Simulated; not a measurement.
Geometry relaxation, with input and output: Mo (part 1 of 2)

- system: Mo (slab, 9 atoms in the cell)
- method: DFT PBE, scalar-relativistic, plane waves, PAW, no spin polarisation

The structure derives from an entry of the Crystallography Open Database.

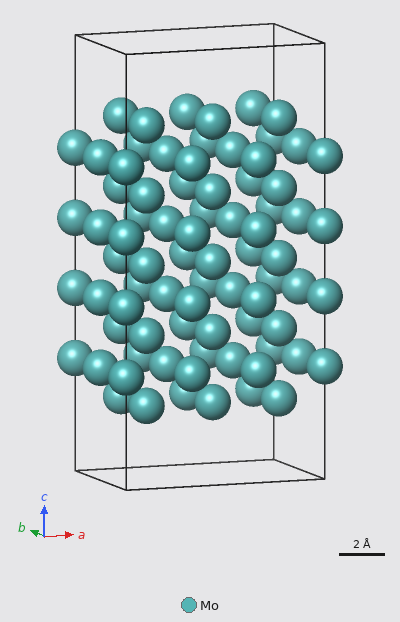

The starting structure (spheres-only view of the 3 × 2 repeat of the cell, with the vacuum cut short, seen slightly off an axis).

### Input
```yaml
crystal:
  lattice:
    - [3.1604413624, 0.0, 0.0]
    - [0.0, 3.1604413624, 0.0]
    - [0.0, 0.0, 27.6417654495]
  atoms:
    - { symbol: Mo, position: [0.5, 0.5, 0.271328545] }
    - { symbol: Mo, position: [0.0, 0.0, 0.3284964087] }
    - { symbol: Mo, position: [0.5, 0.5, 0.3856642725] }
    - { symbol: Mo, position: [0.0, 0.0, 0.4428321362] }
    - { symbol: Mo, position: [0.5, 0.5, 0.5] }
    - { symbol: Mo, position: [0.0, 0.0, 0.5571678638] }
    - { symbol: Mo, position: [0.5, 0.5, 0.6143357275] }
    - { symbol: Mo, position: [0.0, 0.0, 0.6715035913] }
    - { symbol: Mo, position: [0.5, 0.5, 0.728671455] }
basis:
  ecutwfc: 420
kpoints:
  mp_grid: { grid: [11, 11, 1] }
hamiltonian:
  xc: pbe
scf:
  occupations: { method: gaussian, width: 0.1 }
output:
  forces: true
  eigenvalues: true
  write_density: true
  write_potential: true
  elf: true
  volumetric_format: npy
relax:
  adjacent_minimum: "off"
  f_tol: 0.02
  max_steps: 60
efield:
  axis: 3
  dipole_correction: true
```

Run on 1 thread of Intel Xeon @ 2.50GHz (Skylake/Cascade Lake), 189 GiB of memory available, shared host.

Run as:
```bash
dft run input.yaml --threads 1 --pin off --max-ram 2560MiB --backend cpu --events-out ev --progress --plain --runs-dir out
```

### Output
```
Engine: dft, x86_64-unknown-linux-gnu
Pseudopotentials: kind: paw
Pseudopotential: Mo, paw, valence charge 14, recommended cutoff 420 eV (normal), Mo.paw
Functional definition: PBE
  parameter kappa = 0.804
  parameter beta = 0.06672455060314922
  exchange = pbe_x(kappa = kappa, mu = beta*pi^2/3)
  correlation = pbe_c(beta = beta)
Crystal: 9 atoms, lattice volume = 276.097 Å³
Basis set: ecut = 420 eV, 5421 PW (Γ), exchange–correlation on 48×48×384 points (8 copies of the dense FFT grid, shifted against one another)
Bands: 76, of which v1, the nominal top of the filled ones, is band 63 counted from 1 (62 counted from 0)
Symmetry: 8 space group operations
k-points: 21 of 121
Non-local potential: Mo, projectors of the file, l = 0: 3, l = 1: 2, l = 2: 2, l = 3: 1
PAW form: soft (Blöchl's): semilocal exchange-correlation on the pseudo side does not see the compensation charge
PAW one-centre angular grid: Mo, 590 points (default); XC on 64 Gauss nodes
Initial density: superposition of atomic densities (neutral atoms: chi_scale 0, normalization atom), corrected by the library's trained network
Initial wavefunctions: pseudopotential atomic-orbital guess
Functional: x = pbe(κ = 0.804, μ = 0.2195149727645171), c = pbe(β = 0.06672455060314922)
SCF iter   1: F=—  HF=-44599.898804 eV  |F-HF|=—  |Δ(HF+E_count)|=         —  Δρ=9.24e-3  dr2=2.25e0  ethr=1.77e-3  p=0.000 e·Å  D=1.97e-13 V/Å  ΔV_dip=-0.00 eV  dr2_dipole=4.71e-11  V_vac-E_F(+/−)=4.04/4.04 eV  ⟨swp⟩=8.0  Hψ=7305  notcnv=0
efield: sawtooth ramp at fractional position 0.9500 (placed from the atoms, in the widest stretch of the axis that holds none; the zero of the levels goes with the place), width 0.1000; the density the first Hamiltonian is built on has a dipole p = 0.000 e·Å; the dipole correction subtracts the counter field D = 1.97e-13 V/Å, which shifts the + side's vacuum level by -0.00 eV against the − side's; the planar-averaged density in the ramp window peaks in size at 1.1e-4 e/Å³
preconditioner: auto → LDOS  [metal: Δε(μ)=0.027 eV  Ē_g=3.806 eV  σ=0.100 eV  W_gap=0.15  n_scr=64 (ndim 8)  ℏωp=16.4 eV  f_vac=0.422  D(μ)=7.24/eV (n_scr^D=46)  β→1.0]
SCF iter   2: F=—  HF=-44599.864052 eV  |F-HF|=—  |Δ(HF+E_count)|=   3.48e-2  Δρ=6.22e-3  dr2=3.09e-1  ethr=1.77e-3  p=0.000 e·Å  D=6.80e-6 V/Å  ΔV_dip=-0.00 eV  dr2_dipole=2.75e-8  V_vac-E_F(+/−)=3.94/3.94 eV  ⟨swp⟩=1.9  Hψ=1944  notcnv=0  defer=60
SCF iter   3: F=—  HF=-44599.848156 eV  |F-HF|=—  |Δ(HF+E_count)|=   1.59e-2  Δρ=3.04e-3  dr2=5.12e-2  ethr=2.45e-4  p=0.000 e·Å  D=3.24e-6 V/Å  ΔV_dip=-0.00 eV  dr2_dipole=6.80e-11  V_vac-E_F(+/−)=3.95/3.95 eV  ⟨swp⟩=2.0  Hψ=2141  notcnv=0  defer=103
SCF iter   4: F=—  HF=-44599.843538 eV  |F-HF|=—  |Δ(HF+E_count)|=   4.62e-3  Δρ=4.88e-4  dr2=2.04e-3  ethr=4.07e-5  p=0.000 e·Å  D=2.52e-6 V/Å  ΔV_dip=-0.00 eV  dr2_dipole=7.63e-11  V_vac-E_F(+/−)=3.94/3.94 eV  ⟨swp⟩=2.2  Hψ=1975  notcnv=0  defer=103
SCF iter   5: F=—  HF=-44599.844127 eV  |F-HF|=—  |Δ(HF+E_count)|=   5.89e-4  Δρ=1.95e-4  dr2=2.22e-4  ethr=1.62e-6  p=0.000 e·Å  D=1.25e-6 V/Å  ΔV_dip=-0.00 eV  dr2_dipole=1.51e-11  V_vac-E_F(+/−)=3.93/3.93 eV  ⟨swp⟩=2.5  Hψ=2171  notcnv=0  defer=16
SCF iter   6: F=—  HF=-44599.844142 eV  |F-HF|=—  |Δ(HF+E_count)|=   1.48e-5  Δρ=8.61e-5  dr2=4.72e-5  ethr=1.76e-7  p=0.000 e·Å  D=7.63e-7 V/Å  ΔV_dip=-0.00 eV  dr2_dipole=5.22e-11  V_vac-E_F(+/−)=3.92/3.92 eV  ⟨swp⟩=2.1  Hψ=1990  notcnv=0  defer=16
SCF iter   7: F=-44599.844150 eV  HF=-44599.844152 eV  |F-HF|=1.28e-6  |Δ(HF+E_count)|=   9.64e-6  Δρ=3.13e-5  dr2=4.67e-6  ethr=7.94e-9  p=0.000 e·Å  D=3.72e-7 V/Å  ΔV_dip=-0.00 eV  dr2_dipole=9.32e-12  V_vac-E_F(+/−)=3.92/3.92 eV  ⟨swp⟩=19.2  Hψ=16038  notcnv=0
WARN: efield: at this solve's end the planar-averaged density reaches 1.21e-5 e/Å³ inside the ramp window [0.9138, 0.0862] (bound 1e-5 e/Å³); the window's nearer edge stands 5.12 Å from this solve's nearest atom along the axis. Its work functions, free energy, forces, stress, dipole, levels and responses can be off, and this figure does not tell by how much. A short vacuum, a low `basis.ecutwfc` or `basis.ecutrho_ratio` and negative occupations (`scf.occupations.method`) can put density there. See the manual's quickstart, § The vacuum guard
SCF 1 converged in 7 iterations: F = -44599.844150 eV  dr2 = 4.67e-6
  greatest PAW one-centre occupation: 0.998 electrons in one spin orbital (limit 2), on the Mo atom at site 0 (counted from 0), in its partial waves of l = 0
relax step   1: F+E_penalty+E_count = -44599.84415038 eV  Δ(F+E_penalty+E_count) = +0.000e0 eV  max|allowed force component| = 1.571e0 eV/Å  Δτ_max = 0.0000 Å  (7 SCF iters, dr2 threshold 1.00e-5 eV, accepted)
Initial density: handed on by an earlier stage of this run
Initial wavefunctions: those handed on with the density
iter 1 solved again at ethr=1.15e-3 eV; its pass at ethr=3.10e-3 eV (dr2=1.45e0 eV) is discarded
SCF iter   1: F=—  HF=-44600.101596 eV  |F-HF|=—  |Δ(HF+E_count)|=         —  Δρ=1.58e-2  dr2=1.54e0  ethr=1.15e-3  p=0.000 e·Å  D=3.72e-7 V/Å  ΔV_dip=-0.00 eV  dr2_dipole=1.20e-11  V_vac-E_F(+/−)=3.97/3.97 eV  ⟨swp⟩=1.5  Hψ=5753  notcnv=0  defer=68
efield: sawtooth ramp at fractional position 0.9500 (handed on by an earlier solve), width 0.1000; the density the first Hamiltonian is built on has a dipole p = 0.000 e·Å; the dipole correction subtracts the counter field D = 3.72e-7 V/Å, which shifts the + side's vacuum level by -0.00 eV against the − side's; the planar-averaged density in the ramp window peaks in size at 9.7e-6 e/Å³
preconditioner: auto → LDOS  [metal: Δε(μ)=0.015 eV  Ē_g=3.985 eV  σ=0.100 eV  W_gap=0.09  n_scr=64 (ndim 8)  ℏωp=16.4 eV  f_vac=0.435  D(μ)=8.12/eV (n_scr^D=64)  β→1.0]
SCF iter   2: F=—  HF=-44600.076009 eV  |F-HF|=—  |Δ(HF+E_count)|=   2.56e-2  Δρ=9.92e-3  dr2=6.62e-1  ethr=1.15e-3  p=0.000 e·Å  D=1.18e-6 V/Å  ΔV_dip=-0.00 eV  dr2_dipole=5.24e-10  V_vac-E_F(+/−)=3.91/3.91 eV  ⟨swp⟩=2.7  Hψ=2633  notcnv=0  defer=70
SCF iter   3: F=—  HF=-44600.016978 eV  |F-HF|=—  |Δ(HF+E_count)|=   5.90e-2  Δρ=4.08e-3  dr2=1.13e-1  ethr=5.25e-4  p=0.000 e·Å  D=4.64e-7 V/Å  ΔV_dip=-0.00 eV  dr2_dipole=2.25e-9  V_vac-E_F(+/−)=3.93/3.93 eV  ⟨swp⟩=2.5  Hψ=2668  notcnv=0  defer=70
SCF iter   4: F=—  HF=-44600.006075 eV  |F-HF|=—  |Δ(HF+E_count)|=   1.09e-2  Δρ=6.33e-4  dr2=2.09e-3  ethr=8.96e-5  p=-0.000 e·Å  D=-2.82e-7 V/Å  ΔV_dip=0.00 eV  dr2_dipole=6.68e-10  V_vac-E_F(+/−)=3.93/3.93 eV  ⟨swp⟩=2.0  Hψ=2142  notcnv=0  defer=72
SCF iter   5: F=—  HF=-44600.006266 eV  |F-HF|=—  |Δ(HF+E_count)|=   1.91e-4  Δρ=2.63e-4  dr2=5.20e-4  ethr=1.66e-6  p=-0.000 e·Å  D=-6.20e-8 V/Å  ΔV_dip=0.00 eV  dr2_dipole=6.90e-10  V_vac-E_F(+/−)=3.93/3.93 eV  ⟨swp⟩=2.5  Hψ=2623  notcnv=0  defer=74
SCF iter   6: F=-44600.006314 eV  HF=-44600.006326 eV  |F-HF|=1.16e-5  |Δ(HF+E_count)|=   5.92e-5  Δρ=8.76e-5  dr2=3.36e-5  ethr=7.94e-8  p=0.000 e·Å  D=9.18e-8 V/Å  ΔV_dip=-0.00 eV  dr2_dipole=1.90e-11  V_vac-E_F(+/−)=3.93/3.93 eV  ⟨swp⟩=22.0  Hψ=17670  notcnv=0
SCF 2 converged in 6 iterations: F = -44600.006314 eV  dr2 = 3.36e-5
relax step   2: F+E_penalty+E_count = -44600.00631393 eV  Δ(F+E_penalty+E_count) = -1.622e-1 eV  max|allowed force component| = 1.274e0 eV/Å  Δτ_max = 0.1990 Å  (6 SCF iters, dr2 threshold 1.00e-4 eV, accepted)
SCF iter   1: F=—  HF=-44600.278292 eV  |F-HF|=—  |Δ(HF+E_count)|=         —  Δρ=1.46e-2  dr2=4.73e0  ethr=3.10e-3  p=0.000 e·Å  D=9.18e-8 V/Å  ΔV_dip=-0.00 eV  dr2_dipole=1.24e-11  V_vac-E_F(+/−)=3.86/3.86 eV  ⟨swp⟩=4.2  Hψ=3468  notcnv=0  defer=40
efield: sawtooth ramp at fractional position 0.9500 (handed on by an earlier solve), width 0.1000; the density the first Hamiltonian is built on has a dipole p = 0.000 e·Å; the dipole correction subtracts the counter field D = 9.18e-8 V/Å, which shifts the + side's vacuum level by -0.00 eV against the − side's; the planar-averaged density in the ramp window peaks in size at 6.6e-6 e/Å³
preconditioner: auto → LDOS  [metal: Δε(μ)=0.024 eV  Ē_g=3.984 eV  σ=0.100 eV  W_gap=0.14  n_scr=64 (ndim 8)  ℏωp=16.4 eV  f_vac=0.438  D(μ)=7.82/eV (n_scr^D=54)  β→1.0]
SCF iter   2: F=—  HF=-44600.187526 eV  |F-HF|=—  |Δ(HF+E_count)|=   9.08e-2  Δρ=5.64e-3  dr2=1.41e-1  ethr=3.10e-3  p=-0.000 e·Å  D=-2.33e-7 V/Å  ΔV_dip=0.00 eV  dr2_dipole=6.52e-12  V_vac-E_F(+/−)=3.80/3.80 eV  ⟨swp⟩=2.0  Hψ=1959  notcnv=0  defer=74
SCF iter   3: F=—  HF=-44600.183240 eV  |F-HF|=—  |Δ(HF+E_count)|=   4.29e-3  Δρ=5.74e-3  dr2=1.81e-1  ethr=1.12e-4  p=-0.000 e·Å  D=-4.20e-7 V/Å  ΔV_dip=0.00 eV  dr2_dipole=9.01e-11  V_vac-E_F(+/−)=3.85/3.85 eV  ⟨swp⟩=3.0  Hψ=3119  notcnv=0  defer=83
SCF iter   4: F=—  HF=-44600.160248 eV  |F-HF|=—  |Δ(HF+E_count)|=   2.30e-2  Δρ=1.36e-3  dr2=1.27e-2  ethr=1.12e-4  p=-0.000 e·Å  D=-4.05e-7 V/Å  ΔV_dip=0.00 eV  dr2_dipole=3.25e-12  V_vac-E_F(+/−)=3.86/3.86 eV  ⟨swp⟩=2.1  Hψ=2257  notcnv=0  defer=83
SCF iter   5: F=—  HF=-44600.159431 eV  |F-HF|=—  |Δ(HF+E_count)|=   8.17e-4  Δρ=1.41e-4  dr2=1.33e-4  ethr=1.00e-5  p=-0.000 e·Å  D=-2.47e-7 V/Å  ΔV_dip=0.00 eV  dr2_dipole=5.60e-12  V_vac-E_F(+/−)=3.86/3.86 eV  ⟨swp⟩=2.4  Hψ=2199  notcnv=0  defer=79
SCF iter   6: F=-44600.159360 eV  HF=-44600.159398 eV  |F-HF|=3.77e-5  |Δ(HF+E_count)|=   3.33e-5  Δρ=7.66e-5  dr2=4.80e-5  ethr=7.94e-8  p=-0.000 e·Å  D=-1.24e-7 V/Å  ΔV_dip=0.00 eV  dr2_dipole=7.64e-12  V_vac-E_F(+/−)=3.87/3.87 eV  ⟨swp⟩=20.4  Hψ=17979  notcnv=0
SCF 3 converged in 6 iterations: F = -44600.159360 eV  dr2 = 4.80e-5
  greatest PAW one-centre occupation: 0.998 electrons in one spin orbital (limit 2), on the Mo atom at site 8 (counted from 0), in its partial waves of l = 0
relax step   3: F+E_penalty+E_count = -44600.15936037 eV  Δ(F+E_penalty+E_count) = -1.530e-1 eV  max|allowed force component| = 1.839e-1 eV/Å  Δτ_max = 0.1233 Å  (6 SCF iters, dr2 threshold 1.00e-4 eV, accepted)
iter 1 solved again at ethr=9.87e-4 eV; its pass at ethr=3.10e-3 eV (dr2=1.24e0 eV) is discarded
SCF iter   1: F=—  HF=-44600.215456 eV  |F-HF|=—  |Δ(HF+E_count)|=         —  Δρ=8.19e-3  dr2=1.24e0  ethr=9.87e-4  p=-0.000 e·Å  D=-1.24e-7 V/Å  ΔV_dip=0.00 eV  dr2_dipole=1.20e-12  V_vac-E_F(+/−)=3.89/3.89 eV  ⟨swp⟩=1.1  Hψ=4699  notcnv=0  defer=78
efield: sawtooth ramp at fractional position 0.9500 (handed on by an earlier solve), width 0.1000; the density the first Hamiltonian is built on has a dipole p = -0.000 e·Å; the dipole correction subtracts the counter field D = -1.24e-7 V/Å, which shifts the + side's vacuum level by +0.00 eV against the − side's; the planar-averaged density in the ramp window peaks in size at 6.9e-6 e/Å³
preconditioner: auto → LDOS  [metal: Δε(μ)=0.049 eV  Ē_g=3.936 eV  σ=0.100 eV  W_gap=0.27  n_scr=64 (ndim 8)  ℏωp=16.4 eV  f_vac=0.433  D(μ)=6.44/eV (n_scr^D=38)  β→1.0]
SCF iter   2: F=—  HF=-44600.199433 eV  |F-HF|=—  |Δ(HF+E_count)|=   1.60e-2  Δρ=5.65e-3  dr2=2.66e-1  ethr=9.87e-4  p=0.000 e·Å  D=1.73e-7 V/Å  ΔV_dip=-0.00 eV  dr2_dipole=9.44e-12  V_vac-E_F(+/−)=3.93/3.93 eV  ⟨swp⟩=2.1  Hψ=2001  notcnv=0  defer=78
SCF iter   3: F=—  HF=-44600.186280 eV  |F-HF|=—  |Δ(HF+E_count)|=   1.32e-2  Δρ=3.59e-3  dr2=1.10e-1  ethr=2.11e-4  p=-0.000 e·Å  D=-1.45e-7 V/Å  ΔV_dip=0.00 eV  dr2_dipole=4.54e-11  V_vac-E_F(+/−)=3.90/3.90 eV  ⟨swp⟩=2.0  Hψ=2280  notcnv=0  defer=74
SCF iter   4: F=—  HF=-44600.179093 eV  |F-HF|=—  |Δ(HF+E_count)|=   7.19e-3  Δρ=6.69e-4  dr2=3.91e-3  ethr=8.76e-5  p=0.000 e·Å  D=7.74e-8 V/Å  ΔV_dip=-0.00 eV  dr2_dipole=1.70e-12  V_vac-E_F(+/−)=3.89/3.89 eV  ⟨swp⟩=2.0  Hψ=1866  notcnv=0  defer=74
SCF iter   5: F=—  HF=-44600.178372 eV  |F-HF|=—  |Δ(HF+E_count)|=   7.21e-4  Δρ=2.93e-4  dr2=6.85e-4  ethr=3.10e-6  p=-0.000 e·Å  D=-5.12e-8 V/Å  ΔV_dip=0.00 eV  dr2_dipole=2.80e-12  V_vac-E_F(+/−)=3.89/3.89 eV  ⟨swp⟩=2.0  Hψ=2105  notcnv=0  defer=74
SCF iter   6: F=—  HF=-44600.178856 eV  |F-HF|=—  |Δ(HF+E_count)|=   4.85e-4  Δρ=4.22e-5  dr2=1.25e-5  ethr=5.44e-7  p=-0.000 e·Å  D=-1.29e-8 V/Å  ΔV_dip=0.00 eV  dr2_dipole=4.39e-11  V_vac-E_F(+/−)=3.88/3.88 eV  ⟨swp⟩=2.0  Hψ=2096  notcnv=0  defer=74
SCF iter   7: F=—  HF=-44600.178855 eV  |F-HF|=—  |Δ(HF+E_count)|=   1.36e-6  Δρ=1.95e-5  dr2=4.78e-6  ethr=1.68e-9  p=-0.000 e·Å  D=-3.52e-8 V/Å  ΔV_dip=0.00 eV  dr2_dipole=1.03e-11  V_vac-E_F(+/−)=3.88/3.88 eV  ⟨swp⟩=21.3  Hψ=16303  notcnv=0
iter 8 did not close the SCF: its close was put off until two iterations running show no level that it waits for move by more than its bar (scf_convergence_deferred on its scf_iter line)
SCF iter   8: F=-44600.178854 eV  HF=-44600.178855 eV  |F-HF|=1.27e-6  |Δ(HF+E_count)|=   2.94e-8  Δρ=9.73e-6  dr2=1.53e-6  ethr=1.68e-9  p=-0.000 e·Å  D=-2.21e-8 V/Å  ΔV_dip=0.00 eV  dr2_dipole=1.56e-15  V_vac-E_F(+/−)=3.88/3.88 eV  ⟨swp⟩=11.8  Hψ=12210  notcnv=0
SCF iter   9: F=-44600.178855 eV  HF=-44600.178855 eV  |F-HF|=2.16e-8  |Δ(HF+E_count)|=   2.47e-8  Δρ=2.71e-6  dr2=4.93e-8  ethr=1.21e-9  p=-0.000 e·Å  D=-1.52e-8 V/Å  ΔV_dip=0.00 eV  dr2_dipole=9.74e-13  V_vac-E_F(+/−)=3.88/3.88 eV  ⟨swp⟩=10.0  Hψ=12542  notcnv=0
SCF 4 converged in 9 iterations: F = -44600.178855 eV  dr2 = 4.93e-8
relax step   4: F+E_penalty+E_count = -44600.17885499 eV  Δ(F+E_penalty+E_count) = -1.949e-2 eV  max|allowed force component| = 3.385e-2 eV/Å  Δτ_max = 0.0582 Å  (9 SCF iters, dr2 threshold 2.11e-6 eV, accepted)
SCF iter   1: F=—  HF=-44600.178452 eV  |F-HF|=—  |Δ(HF+E_count)|=         —  Δρ=2.60e-4  dr2=7.98e-4  ethr=1.16e-5  p=-0.000 e·Å  D=-1.52e-8 V/Å  ΔV_dip=0.00 eV  dr2_dipole=1.34e-11  V_vac-E_F(+/−)=3.88/3.88 eV  ⟨swp⟩=1.8  Hψ=2091  notcnv=0
efield: sawtooth ramp at fractional position 0.9500 (handed on by an earlier solve), width 0.1000; the density the first Hamiltonian is built on has a dipole p = -0.000 e·Å; the dipole correction subtracts the counter field D = -1.52e-8 V/Å, which shifts the + side's vacuum level by +0.00 eV against the − side's; the planar-averaged density in the ramp window peaks in size at 7.6e-6 e/Å³
preconditioner: auto → LDOS  [metal: Δε(μ)=0.027 eV  Ē_g=3.936 eV  σ=0.100 eV  W_gap=0.15  n_scr=64 (ndim 8)  ℏωp=16.4 eV  f_vac=0.433  D(μ)=6.85/eV (n_scr^D=46)  β→1.0]
SCF iter   2: F=—  HF=-44600.178420 eV  |F-HF|=—  |Δ(HF+E_count)|=   3.14e-5  Δρ=8.43e-5  dr2=3.41e-5  ethr=6.33e-7  p=0.000 e·Å  D=1.89e-8 V/Å  ΔV_dip=-0.00 eV  dr2_dipole=2.16e-14  V_vac-E_F(+/−)=3.88/3.88 eV  ⟨swp⟩=1.0  Hψ=1848  notcnv=0
SCF iter   3: F=—  HF=-44600.178936 eV  |F-HF|=—  |Δ(HF+E_count)|=   5.16e-4  Δρ=4.49e-5  dr2=1.13e-5  ethr=2.71e-8  p=-0.000 e·Å  D=-6.48e-9 V/Å  ΔV_dip=0.00 eV  dr2_dipole=5.59e-12  V_vac-E_F(+/−)=3.88/3.88 eV  ⟨swp⟩=2.4  Hψ=2707  notcnv=0
SCF iter   4: F=—  HF=-44600.178935 eV  |F-HF|=—  |Δ(HF+E_count)|=   1.17e-6  Δρ=1.13e-5  dr2=7.04e-7  ethr=8.97e-9  p=-0.000 e·Å  D=-3.70e-9 V/Å  ΔV_dip=0.00 eV  dr2_dipole=1.24e-12  V_vac-E_F(+/−)=3.88/3.88 eV  ⟨swp⟩=2.0  Hψ=2039  notcnv=0
SCF iter   5: F=-44600.178935 eV  HF=-44600.178935 eV  |F-HF|=4.06e-8  |Δ(HF+E_count)|=   8.31e-8  Δρ=1.89e-6  dr2=4.95e-8  ethr=7.94e-11  p=-0.000 e·Å  D=-4.75e-9 V/Å  ΔV_dip=0.00 eV  dr2_dipole=1.49e-12  V_vac-E_F(+/−)=3.88/3.88 eV  ⟨swp⟩=15.4  Hψ=13363  notcnv=0
SCF 5 converged in 5 iterations: F = -44600.178935 eV  dr2 = 4.95e-8
relax step   5: F+E_penalty+E_count = -44600.17893472 eV  Δ(F+E_penalty+E_count) = -7.973e-5 eV  max|allowed force component| = 5.237e-3 eV/Å  Δτ_max = 0.0027 Å  (5 SCF iters, accepted)
```

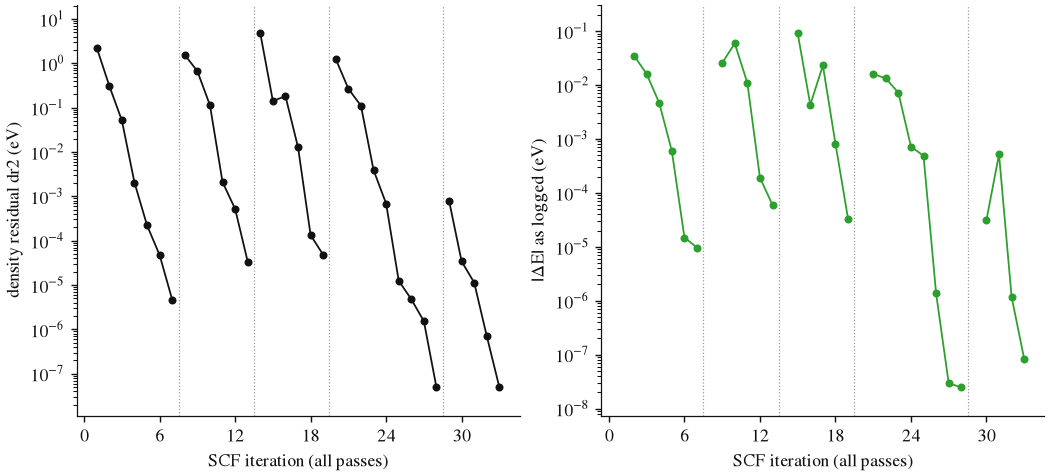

Convergence of the self-consistent field: density residual dr2 and size of the energy change against the SCF iteration. The dotted lines part the SCF passes of the relaxation: geometry steps, rejected trials and re-solves on a re-selected basis. The 5 passes take 5 to 9 iterations each, 33 in all.

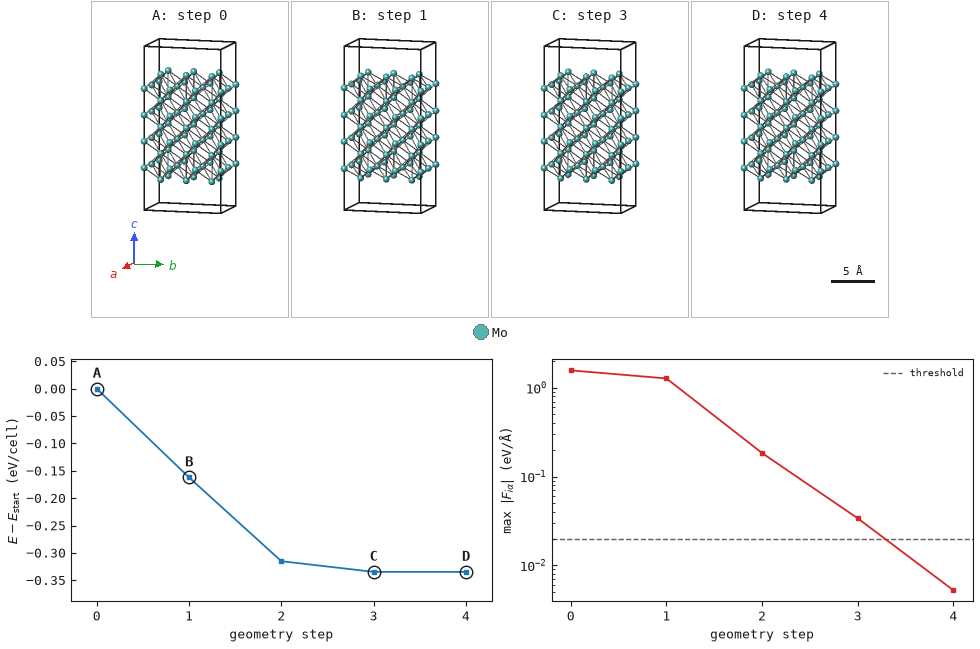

Frames of the relaxation (ball-and-stick view of the 2 × 3 repeat of the cell, with the vacuum cut short, seen slightly off an axis) above the curves, on which the letters mark them (the first geometry is step 0 here and step 1 in the log).

The PBE relaxation behind this (9 atoms in its input) took 6.9 min of wall time on one thread of Intel Xeon at 2.5 GHz (Skylake/Cascade Lake). The machine was shared, and the program was a development build.
